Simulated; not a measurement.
# CHBrFSi (charge +1): single-point calculation

CHBrFSi, charge +1, computed with RKS r2SCAN-D4/def2-TZVPP.

The geometry comes from this level: PBE0-D4/def2-TZVP.

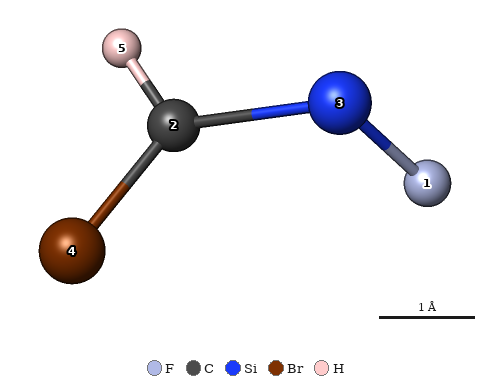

*The input geometry (ball-and-stick view, seen at a tilt; atoms are numbered from 1 in the order of the input).*

Bond lengths as drawn: Br–C 1.78 Å, C–H 1.10 Å, C–Si 1.97 Å and F–Si 1.57 Å.

Input
```yaml
crystal:
  periodic: [false, false, false]
  atoms:
    - {symbol: F, position_ang: [-1.357874, -1.191722, -1.200537]}
    - {symbol: C, position_ang: [0.214574, 0.500766, 0.274528]}
    - {symbol: Si, position_ang: [0.181572, -0.873697, -1.129757]}
    - {symbol: Br, position_ang: [0.482460, 0.016589, 1.967058]}
    - {symbol: H, position_ang: [0.479268, 1.548064, 0.088707]}
basis:
  gaussian: {orbitals: def2-TZVPP}
total_charge: 1
hamiltonian: {xc: r2scan, dispersion: d4}
```

Hardware: 2 threads of Intel Xeon, 15 GiB of memory available, shared host.

Command:
```bash
dft run in.yaml --threads 2 --pin off --events-out ev --progress --plain --max-ram 4352MiB
```

The program's output
```
Functional definition: r2SCAN
  name "r2SCAN"
  cite "Furness, Kaplan, Ning, Perdew & Sun, J. Phys. Chem. Lett. 11, 8208 (2020) doi:10.1021/acs.jpclett.0c02405"
  cite "Furness, Kaplan, Ning, Perdew & Sun, J. Phys. Chem. Lett. 11, 9248 (2020) doi:10.1021/acs.jpclett.0c03077"
  parent r2scan
  parameter k0 = 0.174
  parameter k1 = 0.065
  parameter a1 = 4.9479
  exchange = r2scan_x(k0 = k0, k1 = k1, a1 = a1)
  correlation = r2scan_c
1059 factors; their error is unknown
mean field evaluation 1: about -81664.4452 eV, gradient 9.8e1 eV
mean field evaluation 2: about -81568.1815 eV, gradient 2.2e2 eV
mean field evaluation 4: about -81677.1593 eV, gradient 5.1e1 eV
mean field evaluation 8: about -81683.5276 eV, gradient 4.9e-1 eV
mean field evaluation 16: about -81683.4838 eV, gradient 9.7e-4 eV
mean field -81683.48376527 eV, -3001.8126613197 hartree, gradient 5.5e-5 eV, S^2 0.000000; 1 other end points of the search recorded, 0 dependent functions left out
reference -81683.48377485 eV, -3001.8126616718 hartree; 32, 32 occupied and 134, 134 virtual orbitals, 1059 factors
Total energy: -81683.50947962 eV, -3001.8136063045 hartree
```

Key numbers

- outcome: converged
- total energy: −81683.5095 eV
- mean-field energy: −81683.4838 eV
- dispersion energy: −0.0257 eV
- SCF solution under orbital rotations: stable
- wall time: 2.8 s (CPU time 5.2 s)
- peak memory: 0.22 GiB
